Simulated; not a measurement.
# Run report: SiSbH6F, geometry relaxation (part 1 of 2)

The run: geometry relaxation of SiSbH6F, SMILES [SiH3]F.[SbH3]. Method and program: RKS PBE-D4/def2-SVP.

Figures and captions count atoms from 1; the log counts them from 0 in places.

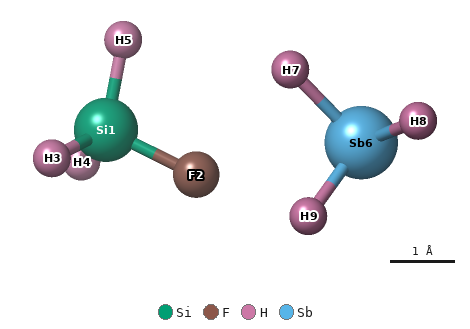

Fig. 1: The starting structure (ball-and-stick view, seen at a tilt; atoms are numbered from 1 in the order of the input). Sticks mark near contacts. Bond lengths as drawn: F–Si 1.62 Å, H–Sb 1.68 to 1.70 Å and H–Si 1.45 to 1.46 Å.

## Results in brief

- outcome: converged
- total energy: −17218.3082 eV
- mean-field energy: −17218.1518 eV
- dispersion energy: −0.1564 eV
- SCF solution under orbital rotations: stable
- largest force (length of the vector) at the end: 0.034 eV/Å
- dipole moment: 1.32 D
- hardware: 4 threads of Intel Xeon @ 2.50GHz, 31 GiB of memory available, shared host
- wall time: 20 s (CPU time 64 s)
- peak memory: 0.15 GiB

## Input file
```yaml
crystal:
  periodic: [false, false, false]
  atoms:
    - {symbol: Si, position_ang: [-0.430700, 0.184500, -1.961300]}
    - {symbol: F, position_ang: [0.672700, 0.029100, -0.788300]}
    - {symbol: H, position_ang: [-0.999800, -1.144400, -2.128500]}
    - {symbol: H, position_ang: [0.347100, 0.641900, -3.103600]}
    - {symbol: H, position_ang: [-1.376100, 1.171100, -1.468100]}
    - {symbol: Sb, position_ang: [0.951900, 0.295100, 2.173300]}
    - {symbol: H, position_ang: [-0.684600, 0.311500, 1.756000]}
    - {symbol: H, position_ang: [0.500000, -0.148400, 3.745900]}
    - {symbol: H, position_ang: [1.019400, -1.340400, 1.774500]}
basis:
  gaussian: {orbitals: def2-SVP}
hamiltonian: {xc: pbe, dispersion: d4}
relax: {f_tol: 0.03, max_steps: 250}
```

Run as:
```bash
dft run in.yaml --threads 4 --pin off --events-out ev --progress --plain --max-ram 9574MiB
```

## Log
```
Functional definition: PBE
  name "PBE"
  cite "Perdew, Burke & Ernzerhof, Phys. Rev. Lett. 77, 3865 (1996) doi:10.1103/PhysRevLett.77.3865"
  parent pbe
  parameter kappa = 0.804
  parameter beta = 0.06672455060314922
  exchange = pbe_x(kappa = kappa, mu = beta*pi^2/3)
  correlation = pbe_c(beta = beta)
1008 factors; their error is unknown
mean field evaluation 1: about -17216.0342 eV, gradient 3.1e1 eV
mean field evaluation 2: about -17213.1394 eV, gradient 5.6e1 eV
mean field evaluation 4: about -17217.9919 eV, gradient 1.9e0 eV
mean field evaluation 8: about -17217.9619 eV, gradient 2.2e-2 eV
mean field -17217.96186465 eV, -632.7484277722 hartree, gradient 5.6e-5 eV, S^2 0.000000; 0 other end points of the search recorded, 0 dependent functions left out
the calculation of the forces begins
reference -17217.96190599 eV, -632.7484292912 hartree; 26, 26 occupied and 62, 62 virtual orbitals, 1008 factors
relax step   1: F+E_penalty+E_count = -17218.10986316 eV  Δ(F+E_penalty+E_count) = +0.000e0 eV  max|allowed force component| = 8.939e-1 eV/Å  Δτ_max = 0.0000 Å  (23 SCF iters, accepted)
these checks for a lower state are left out or cut short: starts, cluster_reference, orbital_swaps, neighbouring_geometries, increment
1008 factors; their error is unknown
mean field evaluation 16: about -17218.1671 eV, gradient 7.3e-2 eV
mean field -17218.11833675 eV, -632.7541780158 hartree, gradient 1.7e-5 eV, S^2 0.000000; 0 other end points of the search recorded, 0 dependent functions left out
[... from here on the field's lines of each further geometry are left out, up to the last ...]
relax step   2: F+E_penalty+E_count = -17218.26179014 eV  Δ(F+E_penalty+E_count) = -1.519e-1 eV  max|allowed force component| = 3.335e-1 eV/Å  Δτ_max = 0.1914 Å  (26 SCF iters, accepted)
relax step   3: F+E_penalty+E_count = -17218.29127034 eV  Δ(F+E_penalty+E_count) = -2.948e-2 eV  max|allowed force component| = 1.605e-1 eV/Å  Δτ_max = 0.0952 Å  (26 SCF iters, accepted)
relax step   4: F+E_penalty+E_count = -17218.29385551 eV  Δ(F+E_penalty+E_count) = -2.585e-3 eV  max|allowed force component| = 9.121e-2 eV/Å  Δτ_max = 0.0343 Å  (27 SCF iters, accepted)
relax step   5: F+E_penalty+E_count = -17218.29560474 eV  Δ(F+E_penalty+E_count) = -1.749e-3 eV  max|allowed force component| = 6.125e-2 eV/Å  Δτ_max = 0.0822 Å  (27 SCF iters, accepted)
relax step   6: F+E_penalty+E_count = -17218.29757815 eV  Δ(F+E_penalty+E_count) = -1.973e-3 eV  max|allowed force component| = 3.325e-2 eV/Å  Δτ_max = 0.0641 Å  (26 SCF iters, accepted)
relax step   7: F+E_penalty+E_count = -17218.29880644 eV  Δ(F+E_penalty+E_count) = -1.228e-3 eV  max|allowed force component| = 2.002e-1 eV/Å  Δτ_max = 0.1968 Å  (26 SCF iters, accepted)
relax step   8: F+E_penalty+E_count = -17218.30089944 eV  Δ(F+E_penalty+E_count) = -2.093e-3 eV  max|allowed force component| = 6.434e-2 eV/Å  Δτ_max = 0.0519 Å  (25 SCF iters, accepted)
relax step   9: F+E_penalty+E_count = -17218.30168943 eV  Δ(F+E_penalty+E_count) = -7.900e-4 eV  max|allowed force component| = 2.471e-2 eV/Å  Δτ_max = 0.0493 Å  (26 SCF iters, accepted)
relax step  10: F+E_penalty+E_count = -17218.30184903 eV  Δ(F+E_penalty+E_count) = -1.596e-4 eV  max|allowed force component| = 5.541e-2 eV/Å  Δτ_max = 0.1148 Å  (26 SCF iters, accepted)
relax step  11: F+E_penalty+E_count = -17218.30128712 eV  Δ(F+E_penalty+E_count) = +5.619e-4 eV  max|allowed force component| = 1.522e-1 eV/Å  Δτ_max = 0.1162 Å  (26 SCF iters, rejected (line search))
relax step  12: F+E_penalty+E_count = -17218.30306969 eV  Δ(F+E_penalty+E_count) = -1.221e-3 eV  max|allowed force component| = 3.690e-2 eV/Å  Δτ_max = 0.0323 Å  (27 SCF iters, accepted)
relax step  13: F+E_penalty+E_count = -17218.30399495 eV  Δ(F+E_penalty+E_count) = -9.253e-4 eV  max|allowed force component| = 5.573e-3 eV/Å  Δτ_max = 0.0469 Å  (27 SCF iters, accepted)
relax step  14: F+E_penalty+E_count = -17218.30521339 eV  Δ(F+E_penalty+E_count) = -1.218e-3 eV  max|allowed force component| = 7.552e-2 eV/Å  Δτ_max = 0.1471 Å  (26 SCF iters, accepted)
relax step  15: F+E_penalty+E_count = -17218.30579924 eV  Δ(F+E_penalty+E_count) = -5.859e-4 eV  max|allowed force component| = 5.804e-2 eV/Å  Δτ_max = 0.0238 Å  (27 SCF iters, accepted)
relax step  16: F+E_penalty+E_count = -17218.30701074 eV  Δ(F+E_penalty+E_count) = -1.212e-3 eV  max|allowed force component| = 5.559e-2 eV/Å  Δτ_max = 0.1082 Å  (27 SCF iters, accepted)
relax step  17: F+E_penalty+E_count = -17218.30744593 eV  Δ(F+E_penalty+E_count) = -4.352e-4 eV  max|allowed force component| = 5.632e-2 eV/Å  Δτ_max = 0.0751 Å  (27 SCF iters, accepted)
relax step  18: F+E_penalty+E_count = -17218.30777614 eV  Δ(F+E_penalty+E_count) = -3.302e-4 eV  max|allowed force component| = 5.105e-2 eV/Å  Δτ_max = 0.0207 Å  (28 SCF iters, accepted)
relax step  19: F+E_penalty+E_count = -17218.30803592 eV  Δ(F+E_penalty+E_count) = -2.598e-4 eV  max|allowed force component| = 3.737e-2 eV/Å  Δτ_max = 0.0219 Å  (27 SCF iters, accepted)
the calculation of the forces begins
reference -17218.15180668 eV, -632.7554080129 hartree; 26, 26 occupied and 62, 62 virtual orbitals, 1008 factors
relax step  20: F+E_penalty+E_count = -17218.30813849 eV  Δ(F+E_penalty+E_count) = -1.026e-4 eV  max|allowed force component| = 2.944e-2 eV/Å  Δτ_max = 0.0136 Å  (28 SCF iters, accepted)
1008 factors; their error is unknown
mean field evaluation 160: about -17218.1518 eV, gradient 2.4e-3 eV
```

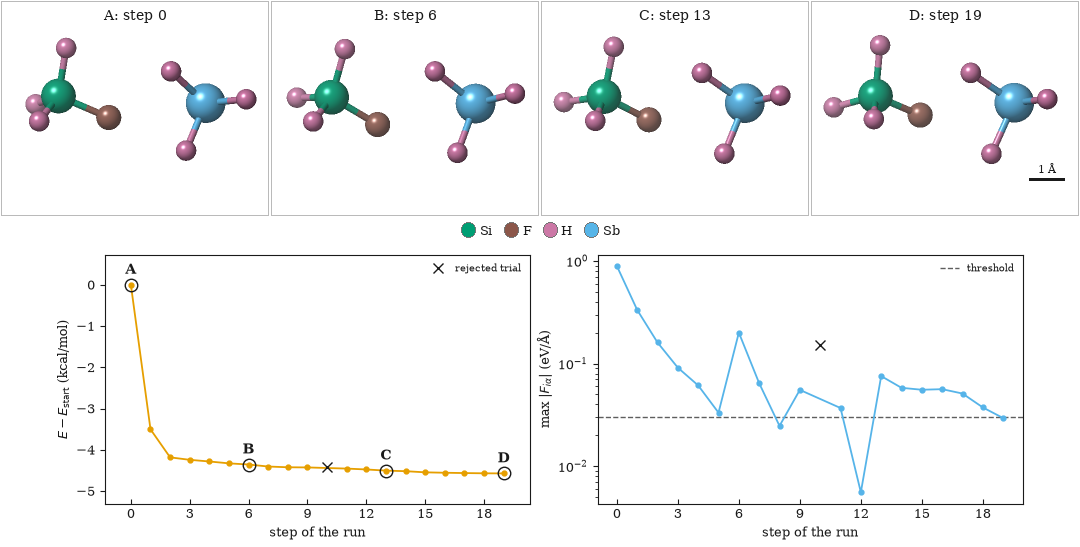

Fig. 2: Frames of the relaxation (ball-and-stick view, seen at a tilt) above the curves, on which the letters mark them (the first geometry is step 0 here and step 1 in the log).

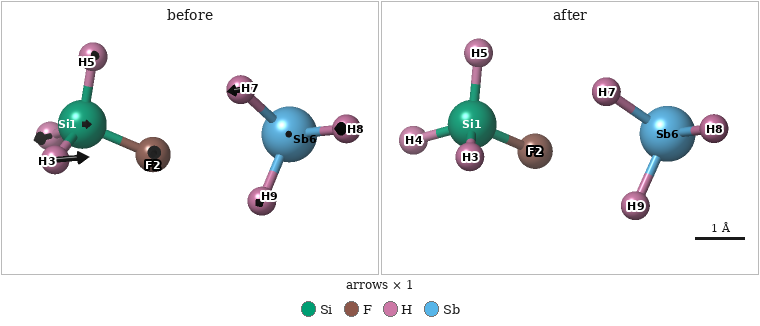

Fig. 3: Before (left) and after (right) the relaxation, at one scale (ball-and-stick view, seen at a tilt). The black arrows give the displacements, at true length. H3 moves most after the best rigid fit: 0.75 Å. By element the largest moves are H 0.75 Å, F 0.65 Å, Si 0.21 Å, Sb 0.10 Å. Among the contacts that change: Sb6–H7 1.689 → 1.737 Å, Sb6–H9 1.685 → 1.733 Å, Si1–H5 1.453 → 1.499 Å, Sb6–H8 1.695 → 1.740 Å. Among the angles that change: F2–Si1–H4 103.6° → 107.8°, H3–Si1–H4 113.9° → 110.5°, F2–Si1–H3 105.2° → 108.6°. After 19 geometry steps the energy has fallen by 4.57 kcal/mol. The largest force component goes from 0.89 to 0.029 eV/Å. The line search rejected the trial step at point 10 (counted from 0) and went back. (Atoms are counted from 1 in the order of the input.)

```
mean field -17218.15176624 eV, -632.7554065269 hartree, gradient 1.2e-5 eV, S^2 0.000000; 1 other end points of the search recorded, 0 dependent functions left out
the calculation of the forces begins
reference -17218.15180668 eV, -632.7554080129 hartree; 26, 26 occupied and 62, 62 virtual orbitals, 1008 factors
Total energy: -17218.30817893 eV, -632.7611545871 hartree
Atom 0 at    -0.324083     0.241734    -1.788026 Å, force     0.029440    -0.001393     0.016355 eV/Å
Atom 1 at     1.112474     0.421130    -0.999812 Å, force    -0.020948    -0.002948    -0.014379 eV/Å
Atom 2 at    -0.932162    -1.066930    -1.381764 Å, force    -0.001968    -0.007394     0.002287 eV/Å
Atom 3 at    -0.042582     0.255306    -3.261314 Å, force     0.003012    -0.000039    -0.006420 eV/Å
Atom 4 at    -1.218423     1.386515    -1.417608 Å, force    -0.008309     0.010369     0.004055 eV/Å
Atom 5 at     0.881003     0.218747     2.171773 Å, force    -0.005486     0.001120    -0.004709 eV/Å
Atom 6 at    -0.691862     0.321240     1.441323 Å, force     0.005015     0.002470     0.004397 eV/Å
Atom 7 at     0.158945    -0.372294     3.640566 Å, force    -0.000717    -0.002203    -0.002873 eV/Å
Atom 8 at     1.056592    -1.405449     1.594762 Å, force    -0.000042     0.000019     0.001286 eV/Å
Dipole moment:    -0.177440     0.018642    -0.209923 e Å
```

## Trajectory as extended XYZ (Å, eV, eV/Å), 20 frames, from step=1 to step=20
```
9
Properties=species:S:1:pos:R:3:forces:R:3 step=1 energy=-17218.10986
Si   -0.4307    0.1845   -1.9613    0.3225  -0.0503   0.2157
F     0.6727    0.0291   -0.7883    0.8445  -0.1376   0.8300
H    -0.9998   -1.1444   -2.1285   -0.5261  -0.6794  -0.3297
H     0.3471    0.6419   -3.1036    0.1465   0.2696  -0.8939
H    -1.3761    1.1711   -1.4681   -0.7717   0.5985   0.0612
Sb    0.9519    0.2951    2.1733    0.5990   0.6491  -0.1542
H    -0.6846    0.3115    1.7560   -0.6193   0.0914  -0.1935
H     0.5000   -0.1484    3.7459   -0.1054  -0.0973   0.6634
H     1.0194   -1.3404    1.7745    0.1101  -0.6441  -0.1991
9
Properties=species:S:1:pos:R:3:forces:R:3 step=2 energy=-17218.26179
Si   -0.4025    0.1859   -1.9868    0.0074   0.0046  -0.1889
F     0.7480    0.0222   -0.8391    0.3048  -0.0415   0.3335
H    -1.0336   -1.1439   -2.2050   -0.1200  -0.1733  -0.0521
H     0.2883    0.6571   -3.2216   -0.0062   0.0572  -0.1766
H    -1.4012    1.1826   -1.5182   -0.1746   0.1585   0.0626
Sb    0.9357    0.2710    2.2636   -0.0817  -0.0963   0.0291
H    -0.7497    0.3629    1.7816    0.2343  -0.1247   0.1519
H     0.5322   -0.1267    3.9333   -0.0274  -0.0306  -0.3226
H     1.0827   -1.4113    1.7920   -0.1367   0.2461   0.1631
9
Properties=species:S:1:pos:R:3:forces:R:3 step=3 energy=-17218.29127
Si   -0.3972    0.1883   -2.0200   -0.0817   0.0193  -0.1605
F     0.7700    0.0276   -0.8793    0.1258  -0.0123   0.1539
H    -1.0446   -1.1456   -2.2382   -0.0034  -0.0240   0.0051
H     0.2618    0.6640   -3.2810   -0.0209   0.0015  -0.0115
H    -1.4064    1.1894   -1.5450   -0.0084   0.0231   0.0287
Sb    0.9653    0.2924    2.2996   -0.1103  -0.1168   0.0271
H    -0.7169    0.3251    1.8625    0.0472   0.0183  -0.0085
H     0.5166   -0.1530    3.9249    0.0351   0.0427  -0.0310
H     1.0512   -1.3883    1.8763    0.0165   0.0483  -0.0032
9
Properties=species:S:1:pos:R:3:forces:R:3 step=4 energy=-17218.29386
Si   -0.3890    0.1872   -1.9976   -0.0716   0.0171  -0.0912
F     0.7890    0.0341   -0.8614    0.0595  -0.0056   0.0444
H    -1.0368   -1.1504   -2.2051    0.0158   0.0048   0.0147
H     0.2526    0.6602   -3.2695   -0.0101  -0.0057   0.0134
H    -1.3958    1.1901   -1.5143    0.0156  -0.0046   0.0140
Sb    0.9505    0.2865    2.2719   -0.0150  -0.0242  -0.0005
H    -0.7266    0.3270    1.8297    0.0019   0.0027  -0.0015
H     0.5131   -0.1449    3.9001    0.0014   0.0100   0.0016
H     1.0431   -1.3898    1.8460    0.0025   0.0056   0.0051
```
